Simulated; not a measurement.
# AgBr (Fm-3m): from the cell to its phonons

Aim: the vibrations of AgBr (Fm-3m), their spectra, and whether the structure is stable.

Calculated with an electronic-structure code; DFT PBE, scalar-relativistic, plane waves, PAW.

The database entry behind the starting cell differs from later determinations by our own check (about 0.6 % short of the room-temperature cell), so it need not match the best structure at ambient conditions.

## Step 1: The starting structure

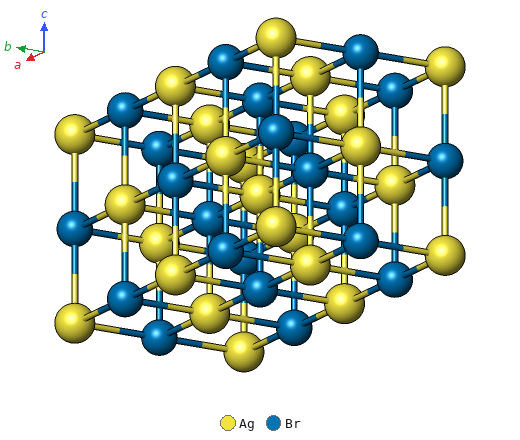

The starting structure, seen from a free direction (silver yellow, bromine blue). 2×1×1 cells are drawn. This picture shows the conventional cell, with its axes. Some periodic images of atoms are drawn too.

## Step 2: Bringing the structure to rest

The cell and atoms are relaxed, since residual forces and stress would shift the frequencies.

The input, input.yaml:

```yaml
crystal:
  lattice:
    - [0.0, 2.87015, 2.87015]
    - [2.87015, 0.0, 2.87015]
    - [2.87015, 2.87015, 0.0]
  atoms:
    - { symbol: Ag, position: [0.0, 0.0, 0.0] }
    - { symbol: Br, position: [0.5, 0.5, 0.5] }
kpoints:
  mp_grid: { grid: [8, 8, 8] }
hamiltonian:
  xc: pbe
scf:
  occupations: { method: gaussian, width: 0.02 }
output:
  forces: true
  stress: true
  eigenvalues: true
  write_density: true
  write_potential: true
  elf: true
  volumetric_format: npy
relax:
  adjacent_minimum: "off"
  f_tol: 0.005
  max_steps: 80
  cell: { stress_tol: 0.05 }
```

Launch:

```bash
$ dft run input.yaml --threads 4 --pin off --max-ram 7168MiB --backend cpu --events-out ev --progress --plain --runs-dir out
```

Numbers of over 12 decimals in the logs are rounded to 6 here.

The log of the run:

```text
Engine: dft, aarch64-unknown-linux-gnu
Pseudopotentials: kind: paw
Pseudopotential: Ag, paw, valence charge 19, recommended cutoff 420 eV (normal), Ag.paw
Pseudopotential: Br, paw, valence charge 7, recommended cutoff 420 eV (normal), Br.paw
Functional definition: PBE
  parameter kappa = 0.804
  parameter beta = 0.066725
  exchange = pbe_x(kappa = kappa, mu = beta*pi^2/3)
  correlation = pbe_c(beta = beta)
Crystal: 2 atoms, lattice volume = 47.287 Å³
Basis set: ecut = 420 eV, 941 PW (Γ), exchange–correlation on 60×60×60 points (8 copies of the dense FFT grid, shifted against one another)
Bands: 17, of which v1, the nominal top of the filled ones, is band 13 counted from 1 (12 counted from 0)
Symmetry: 48 space group operations
Space group: Fm-3m (ITA 225), of the structure as read, at distance tolerance 3.6e-5 Å
k-points: 29 of 512
Non-local potential: Ag, projectors of the file, l = 0: 3, l = 1: 2, l = 2: 2, l = 3: 1
Non-local potential: Br, projectors of the file, l = 0: 2, l = 1: 2, l = 2: 2
PAW form: soft (Blöchl's): semilocal exchange-correlation on the pseudo side does not see the compensation charge
PAW one-centre angular grid: Ag, 590 points (default); XC on 64 Gauss nodes
PAW one-centre angular grid: Br, 110 points (default); XC on 64 Gauss nodes
Initial density: superposition of atomic densities (neutral atoms: chi_scale 0, normalization atom), corrected by the library's trained network
Initial wavefunctions: pseudopotential atomic-orbital guess
Functional: x = pbe(κ = 0.804, μ = 0.219515), c = pbe(β = 0.066725)
SCF iter   1: F=—  HF=-10374.347209 eV  |F-HF|=—  |Δ(HF+E_count)|=         —  Δρ=3.83e-4  dr2=4.06e-5  ethr=1.77e-3  ⟨swp⟩=5.1  Hψ=2450  notcnv=0
preconditioner: auto → none  [insulator: Δε(μ)=0.669 eV  Ē_g=10.605 eV  σ=0.020 eV  W_gap=1.00  n_scr=14 (ndim 8)  ℏωp=22.9 eV  f_vac=0.022  D(μ)=0.00/eV (n_scr^D=0)  ε∞_Penn≈5.7]
SCF iter   2: F=—  HF=-10374.348834 eV  |F-HF|=—  |Δ(HF+E_count)|=   1.63e-3  Δρ=2.33e-4  dr2=1.25e-5  ethr=1.56e-7  ⟨swp⟩=4.2  Hψ=1621  notcnv=0
SCF iter   3: F=—  HF=-10374.348862 eV  |F-HF|=—  |Δ(HF+E_count)|=   2.74e-5  Δρ=1.54e-4  dr2=9.40e-6  ethr=4.82e-8  ⟨swp⟩=2.0  Hψ=870  notcnv=0
SCF iter   4: F=—  HF=-10374.348861 eV  |F-HF|=—  |Δ(HF+E_count)|=   9.86e-7  Δρ=3.88e-5  dr2=2.76e-7  ethr=3.61e-8  ⟨swp⟩=2.3  Hψ=750  notcnv=0
iter 5 did not close the SCF: its close was put off for the readings that it lacked (scf_convergence_deferred on its scf_iter line)
SCF iter   5: F=-10374.348862 eV  HF=-10374.348862 eV  |F-HF|=1.09e-8  |Δ(HF+E_count)|=   1.24e-6  Δρ=1.50e-5  dr2=9.28e-8  ethr=1.06e-9  ⟨swp⟩=2.0  Hψ=846  notcnv=0
SCF iter   6: F=-10374.348862 eV  HF=-10374.348862 eV  |F-HF|=1.23e-9  |Δ(HF+E_count)|=   2.43e-8  Δρ=2.93e-6  dr2=3.29e-9  ethr=3.57e-10  ⟨swp⟩=6.1  Hψ=3044  notcnv=0
SCF 1 converged in 6 iterations: F = -10374.348862 eV  dr2 = 3.29e-9
  greatest PAW one-centre occupation: 1.000 electrons in one spin orbital (limit 2), on the Ag atom at site 0 (counted from 0), in its partial waves of l = 0
relax step   1: F+E_penalty+E_count = -10374.34886198 eV  Δ(F+E_penalty+E_count) = +0.000e0 eV  max|allowed force component| = 3.918e-29 eV/Å  Δτ_max = 0.0000 Å  P = +2.324 GPa  Ω = 47.287 Å³  (6 SCF iters, dr2 threshold 1.00e-7 eV, accepted)
Crystal: 2 atoms, lattice volume = 50.265 Å³
Initial density: handed on by an earlier stage of this run
Initial wavefunctions: those handed on with the density
iter 1 solved again at ethr=5.43e-6 eV; its pass at ethr=3.10e-3 eV (dr2=1.41e-3 eV) is discarded
SCF iter   1: F=—  HF=-10374.365616 eV  |F-HF|=—  |Δ(HF+E_count)|=         —  Δρ=1.22e-3  dr2=1.38e-3  ethr=5.43e-6  ⟨swp⟩=2.7  Hψ=3460  notcnv=0
preconditioner: auto → none  [insulator: Δε(μ)=0.697 eV  Ē_g=10.322 eV  σ=0.020 eV  W_gap=1.00  n_scr=14 (ndim 8)  ℏωp=22.2 eV  f_vac=0.033  D(μ)=0.00/eV (n_scr^D=0)  ε∞_Penn≈5.6]
SCF iter   2: F=—  HF=-10374.365238 eV  |F-HF|=—  |Δ(HF+E_count)|=   3.78e-4  Δρ=8.66e-4  dr2=2.42e-4  ethr=5.29e-6  ⟨swp⟩=2.0  Hψ=800  notcnv=0
SCF iter   3: F=—  HF=-10374.365194 eV  |F-HF|=—  |Δ(HF+E_count)|=   4.36e-5  Δρ=2.30e-4  dr2=3.59e-5  ethr=9.32e-7  ⟨swp⟩=2.6  Hψ=847  notcnv=0
SCF iter   4: F=—  HF=-10374.365197 eV  |F-HF|=—  |Δ(HF+E_count)|=   2.70e-6  Δρ=1.45e-4  dr2=8.47e-6  ethr=1.38e-7  ⟨swp⟩=2.2  Hψ=714  notcnv=0
SCF iter   5: F=—  HF=-10374.365197 eV  |F-HF|=—  |Δ(HF+E_count)|=   5.22e-8  Δρ=3.18e-5  dr2=4.24e-7  ethr=3.26e-8  ⟨swp⟩=2.7  Hψ=883  notcnv=0
SCF iter   6: F=-10374.365197 eV  HF=-10374.365197 eV  |F-HF|=4.46e-9  |Δ(HF+E_count)|=   2.58e-7  Δρ=3.38e-6  dr2=5.36e-9  ethr=7.69e-10  ⟨swp⟩=10.0  Hψ=3648  notcnv=0
SCF 2 converged in 6 iterations: F = -10374.365197 eV  dr2 = 5.36e-9
relax step   2: F+E_penalty+E_count = -10374.36519749 eV  Δ(F+E_penalty+E_count) = -1.634e-2 eV  max|allowed force component| = 2.945e-29 eV/Å  Δτ_max = 0.0000 Å  P = -0.326 GPa  Ω = 50.265 Å³  energy of the carried Pulay correction = -6.667e-4 eV  (6 SCF iters, dr2 threshold 2.00e-7 eV, accepted)
Crystal: 2 atoms, lattice volume = 49.879 Å³
iter 1 solved again at ethr=2.57e-7 eV; its pass at ethr=3.10e-3 eV (dr2=6.69e-5 eV) is discarded
SCF iter   1: F=—  HF=-10374.365729 eV  |F-HF|=—  |Δ(HF+E_count)|=         —  Δρ=1.59e-4  dr2=2.47e-5  ethr=2.57e-7  ⟨swp⟩=2.2  Hψ=2930  notcnv=0
preconditioner: auto → none  [insulator: Δε(μ)=0.688 eV  Ē_g=10.364 eV  σ=0.020 eV  W_gap=1.00  n_scr=14 (ndim 8)  ℏωp=22.3 eV  f_vac=0.028  D(μ)=0.00/eV (n_scr^D=0)  ε∞_Penn≈5.6]
SCF iter   2: F=—  HF=-10374.365720 eV  |F-HF|=—  |Δ(HF+E_count)|=   8.82e-6  Δρ=1.15e-4  dr2=4.24e-6  ethr=9.51e-8  ⟨swp⟩=2.0  Hψ=692  notcnv=0
SCF iter   3: F=—  HF=-10374.365719 eV  |F-HF|=—  |Δ(HF+E_count)|=   8.82e-7  Δρ=2.93e-5  dr2=5.66e-7  ethr=1.63e-8  ⟨swp⟩=2.5  Hψ=832  notcnv=0
SCF iter   4: F=-10374.365719 eV  HF=-10374.365719 eV  |F-HF|=1.66e-8  |Δ(HF+E_count)|=   6.26e-8  Δρ=1.67e-5  dr2=9.86e-8  ethr=7.69e-10  ⟨swp⟩=10.0  Hψ=3688  notcnv=0
SCF 3 converged in 4 iterations: F = -10374.365719 eV  dr2 = 9.86e-8
relax step   3: F+E_penalty+E_count = -10374.36571941 eV  Δ(F+E_penalty+E_count) = -5.219e-4 eV  max|allowed force component| = 3.103e-29 eV/Å  Δτ_max = 0.0000 Å  P = -0.037 GPa  Ω = 49.879 Å³  energy of the carried Pulay correction = -5.841e-4 eV  (4 SCF iters, dr2 threshold 2.00e-7 eV, accepted)
Initial wavefunctions: pseudopotential atomic-orbital guess (no wavefunctions were taken with the density)
iter 1 solved again at ethr=2.05e-8 eV; its pass at ethr=3.10e-3 eV (dr2=5.33e-6 eV) is discarded
SCF iter   1: F=—  HF=-10374.366197 eV  |F-HF|=—  |Δ(HF+E_count)|=         —  Δρ=1.19e-4  dr2=1.20e-6  ethr=2.05e-8  ⟨swp⟩=4.1  Hψ=4187  notcnv=0
preconditioner: auto → none  [insulator: Δε(μ)=0.689 eV  Ē_g=10.363 eV  σ=0.020 eV  W_gap=1.00  n_scr=14 (ndim 8)  ℏωp=22.3 eV  f_vac=0.028  D(μ)=0.00/eV (n_scr^D=0)  ε∞_Penn≈5.6]
SCF iter   2: F=—  HF=-10374.366225 eV  |F-HF|=—  |Δ(HF+E_count)|=   2.78e-5  Δρ=5.24e-5  dr2=3.12e-7  ethr=4.63e-9  ⟨swp⟩=2.0  Hψ=867  notcnv=0
SCF iter   3: F=—  HF=-10374.366230 eV  |F-HF|=—  |Δ(HF+E_count)|=   5.70e-6  Δρ=2.55e-5  dr2=5.88e-8  ethr=1.20e-9  ⟨swp⟩=2.1  Hψ=698  notcnv=0
SCF iter   4: F=—  HF=-10374.366232 eV  |F-HF|=—  |Δ(HF+E_count)|=   1.50e-6  Δρ=4.63e-6  dr2=3.20e-9  ethr=2.26e-10  ⟨swp⟩=2.0  Hψ=870  notcnv=0
SCF iter   5: F=—  HF=-10374.366232 eV  |F-HF|=—  |Δ(HF+E_count)|=   4.71e-8  Δρ=1.56e-6  dr2=1.78e-10  ethr=1.23e-11  ⟨swp⟩=2.0  Hψ=675  notcnv=0
SCF iter   6: F=-10374.366232 eV  HF=-10374.366232 eV  |F-HF|=0.00e0  |Δ(HF+E_count)|=   6.40e-9  Δρ=6.81e-8  dr2=1.28e-12  ethr=1.00e-12  ⟨swp⟩=6.8  Hψ=2368  notcnv=0
SCF 4 converged in 6 iterations: F = -10374.366232 eV  dr2 = 1.28e-12
relax step   4: F+E_penalty+E_count = -10374.36623197 eV  Δ(F+E_penalty+E_count) = -5.126e-4 eV  max|allowed force component| = 1.998e-29 eV/Å  Δτ_max = 0.0000 Å  P = -0.047 GPa  Ω = 49.879 Å³  stress off target by 4.73e-2 GPa  SCF on the basis re-selected at this cell (its energy is not comparable with the rows above)  (6 SCF iters)
basis re-selected at this cell: Δ(F+E_penalty+E_count) = -5.126e-4 eV, ΔP = -0.010 GPa vs the last step (what re-selecting the basis moved, of the pressure what is left beyond the Pulay correction that the steps carried, after the strain that the cell walked since its last selection, with what the two solves' SCF thresholds leave and, on support functions, any second-order correction that the steps lacked; it is no m [...]
SCF converged after 6 iterations
Free energy (F): -10374.366232 eV
Harris-Foulkes:  -10374.366232 eV  (|F-HF|=0.00e0)
Internal energy: -10374.366232 eV  (E = F + TS)
E sigma→0 (E₀):  -10374.366232 eV
Fermi energy:    7.677499 eV
--- Per-component energies (eV) ---
  E_band       = -378.927813
  E_kinetic    = 660.766665
  E_local      = -3403.182437  (includes V_loc(G=0)·N_el)
  E_nonlocal   = 153.924102
  E_hartree    = 1486.630527
  E_xc         = -446.997338
  E_vxc        = -335.301088  (∫ρ·V_xc dr)
  E_paw        = -6152.168620  (= ΣΔE_a)
  E_vpaw       = -428.396462  (= ΣTr[D̂ρ^β])
  E_aug_tail   = 0.000310  (compensation charges beyond the density's cutoff)
  E_ewald      = -2673.339440
  E_smearing   = -0.000000  (= −TS)
  E_closure    = 0.000000  (closes the sum)
  Σ components = -10374.366232   (vs F -10374.366232, Δ=0.00e0)
--- Forces (eV/Å), atoms counted from 1 ---
  atom   1  Ag    -0.00000000    -0.00000000    -0.00000000
  atom   2  Br     0.00000000     0.00000000    -0.00000000
  max |Σ_I F_I| component: 3.94e-29 eV/Å
--- Stress (GPa, compression-positive) ---
       -0.047261      -0.000000      -0.000000
       -0.000000      -0.047261      -0.000000
       -0.000000      -0.000000      -0.047261
  P = ⅓ Tr σ = -0.0473 GPa (-0.473 kbar)
--- Band table (eV; the first three rows and the last of 29) ---
  k-point 0: bands = [... 9 lower, 4.7510, 5.5870, 5.5870, 5.5870, 8.0213, 17.2698, 17.2698, 17.2698]
  k-point 1: bands = [... 9 lower, 4.7885, 5.2381, 6.0075, 6.0075, 8.8302, 15.9486, 16.8708, 16.8708]
  k-point 2: bands = [... 9 lower, 4.8814, 5.1932, 6.6393, 6.6393, 10.1550, 14.4899, 15.5840, 15.5840]
  k-point 28: bands = [... 9 lower, 5.1099, 5.2164, 5.2164, 5.9454, 11.0454, 14.4655, 14.9981, 14.9981]
--- Relaxed structure (3 steps of the walk, 3 accepted, 1 SCFs on fresh bases) ---
  F+E_penalty+E_count = -10374.36623197 eV   max|allowed force component| = 1.998e-29 eV/Å   (the final SCF, on the basis selected at the relaxed cell)
  cell:  # Å, volume = 49.8792 Å³
    - [0, 2.921661, 2.921661]
    - [2.921661, 0, 2.921661]
    - [2.921661, 2.921661, 0]
  atoms:
    - { symbol: Ag, position: [0, 0, 0] }
    - { symbol: Br, position: [0.500000, 0.500000, 0.500000] }
```

Wall time 1.8 s (4 threads of Arm Neoverse V2, shared host); peak memory 0.34 GiB; 6 s of CPU time.

The steps of the relaxation:

```tsv
step	energy less that of the first step (eV)	largest force component (eV/Å)	pressure (GPa)	volume (Å³)
1	0.0000	0.0000	2.32	47.29
2	-0.0163	0.0000	-0.33	50.27
3	-0.0169	0.0000	-0.04	49.88
4*	-0.0174	0.0000	-0.05	49.88
```

Relaxation steps marked * repeat the geometry before them on a plane-wave basis chosen anew for their cell, so energy and pressure can jump there.

The run keeps the 48 symmetry operations that it works with, so distortions that break them were not tested.

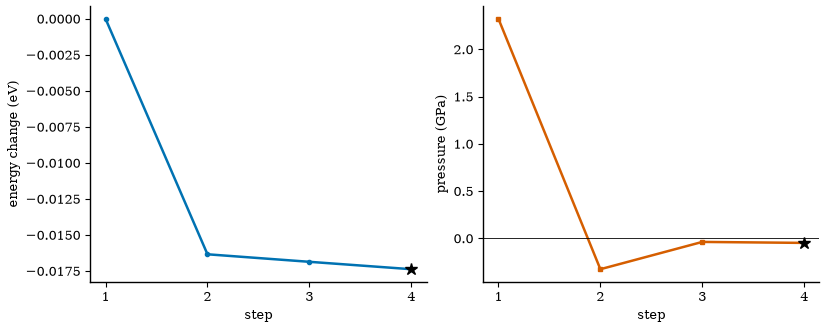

Energy and pressure along the relaxation. Stars mark steps on a basis chosen anew.

```tsv
conventional cell, symmetrised	before	after	change
a (Å)	5.740	5.843	+1.8 %
b (Å)	5.740	5.843	+1.8 %
c (Å)	5.740	5.843	+1.8 %
volume (Å³/atom)	23.64	24.94	+5.5 %
```

Final coordinates:

```cif
data_structure
_symmetry_space_group_name_H-M 'P 1'
_symmetry_Int_Tables_number 1
_cell_length_a 4.1319
_cell_length_b 4.1319
_cell_length_c 4.1319
_cell_angle_alpha 60.000
_cell_angle_beta 60.000
_cell_angle_gamma 60.000
_cell_volume 49.88
loop_
_atom_site_label
_atom_site_type_symbol
_atom_site_fract_x
_atom_site_fract_y
_atom_site_fract_z
_atom_site_occupancy
Ag1 Ag 0.00000 0.00000 0.00000 1
Br2 Br 0.50000 0.50000 0.50000 1
```

Numbers from this step:

| Quantity | Value |
| --- | --- |
| pressure | -0.04726 GPa |
| gap on the k-mesh | 0.6888 eV |
| volume per atom | 24.94 Å³ |
| direct gap on mesh | 2.434 eV |

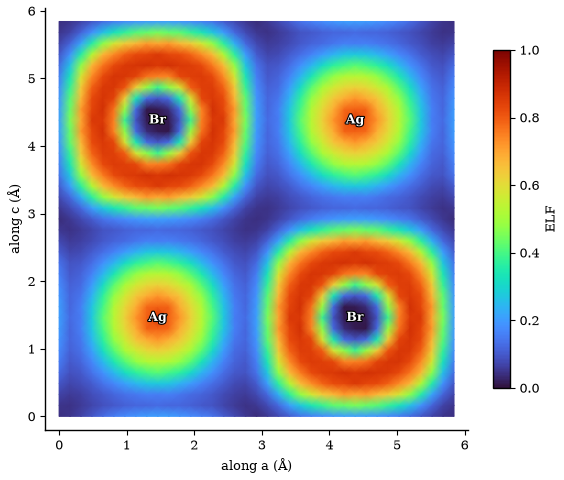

ELF in the ac plane of the conventional cell at fractional y = 0.000, with atoms of Ag and Br within 0.2 Å of it. It is the smooth field of the valence electrons, not physical close to the nuclei. The map starts off the cell's origin, so that atoms lie inside it.

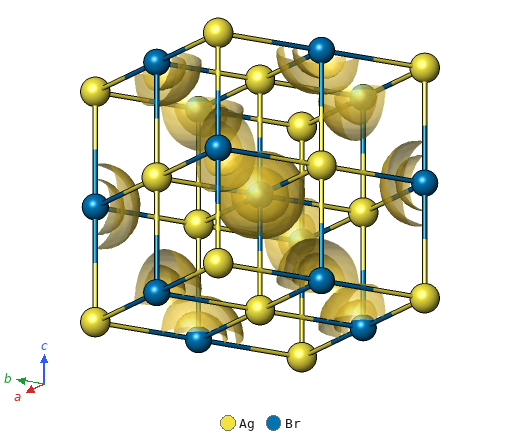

Surface of ELF = 0.79.

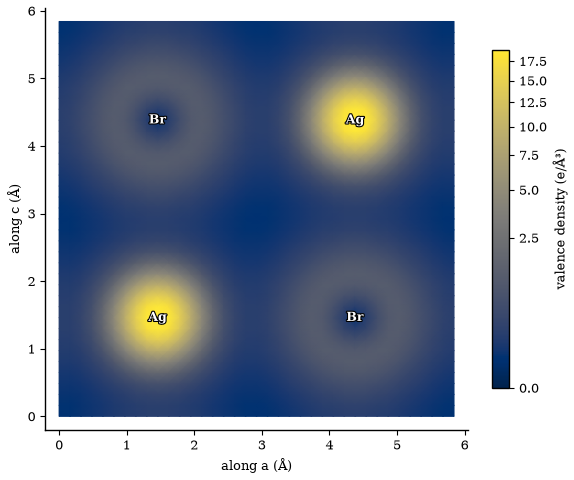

Valence density in the ac plane of the conventional cell at fractional y = 0.000, with atoms of Ag and Br within 0.2 Å of it. It is the smooth field of the valence electrons, not physical close to the nuclei. The map starts off the cell's origin, so that atoms lie inside it. The colour scale is stretched toward low values.

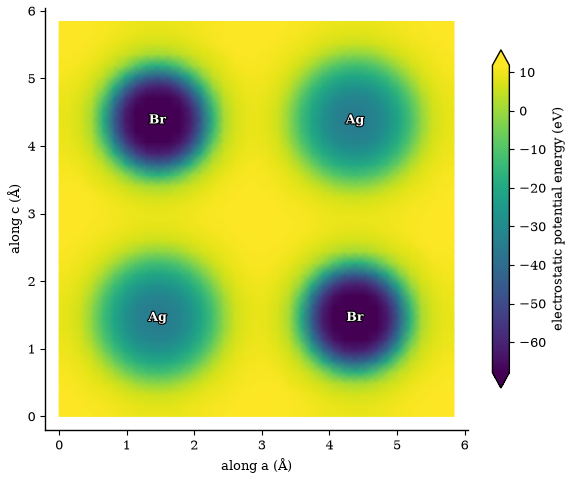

Electrostatic potential energy in the ac plane of the conventional cell at fractional y = 0.000, with atoms of Ag and Br within 0.2 Å of it. With pseudopotentials it is smooth inside the atoms' cores, unlike the true potential. The map starts off the cell's origin, so that atoms lie inside it.

In this step the volume went from 23.64 to 24.94 Å³/atom.

## Step 3: Tight relaxation

Phonons need a cell at rest on their own settings, so the relaxation is repeated with tight tolerances on forces and stress on the k mesh and occupations of the first response run.

The input, input.yaml:

```yaml
crystal:
  lattice:
    - [0.0, 2.921661281, 2.921661281]
    - [2.921661281, 0.0, 2.921661281]
    - [2.921661281, 2.921661281, 0.0]
  atoms:
    - { symbol: Ag, position: [0.0, 0.0, 0.0] }
    - { symbol: Br, position: [0.5, 0.5, 0.5] }
kpoints:
  mp_grid: { grid: [8, 8, 8] }
hamiltonian:
  xc: pbe
scf:
  occupations: { method: fixed }
output:
  forces: true
  stress: true
  eigenvalues: true
relax:
  adjacent_minimum: "off"
  f_tol: 0.001
  max_steps: 60
  cell: { stress_tol: 0.01 }
```

The log of the run:

```text
[...]
Crystal: 2 atoms, lattice volume = 49.879 Å³
Basis set: ecut = 420 eV, 941 PW (Γ), exchange–correlation on 60×60×60 points (8 copies of the dense FFT grid, shifted against one another)
Bands: 17, of which v1, the nominal top of the filled ones, is band 13 counted from 1 (12 counted from 0)
Symmetry: 48 space group operations
[...]
k-points: 29 of 512
[...]
k-point 28: bands = [... 9 lower, 5.1266, 5.2328, 5.2328, 5.9625, 11.0675, 14.4861, 15.0188, 15.0188]
--- Relaxed structure (2 steps of the walk, 2 accepted, 1 SCFs on fresh bases) ---
[...]
cell:  # Å, volume = 49.8157 Å³
    - [0, 2.920420, 2.920420]
    - [2.920420, 0, 2.920420]
    - [2.920420, 2.920420, 0]
  atoms:
    - { symbol: Ag, position: [0, 0, 0] }
    - { symbol: Br, position: [0.5, 0.5, 0.5] }
[key lines of the parts left out:]
SCF converged after 5 iterations
Free energy (F): -10374.366238 eV
Fermi energy:    7.352822 eV
P = ⅓ Tr σ = 0.0020 GPa (0.020 kbar)
```

Wall time 1.3 s (4 threads); peak memory 0.33 GiB.

Little changed from the start: no atom moved by 0.005 Å and no cell edge by 0.1 %.

This step gave:

```yaml
pressure: 0.001979 GPa
gap_on_the_k_mesh: 0.6883 eV
volume_per_atom: 24.91 Å³
direct_gap_on_mesh: 2.438 eV
```

The forces vanish by symmetry and the pressure is 0.002 GPa, within the tolerances set. The cell now holds 24.91 Å³/atom.

(Part 1 of 2 ends here.)

[Logs are printed without paths, hosts, clocks, repeated set-up lines and the standing remarks that a program may print on its own settings, such as how far it seeks lower states.]

[Hosts, paths, dates, database ids (printed as entryN), source tags and the programs' standing remarks are cut or masked in the printed files.]
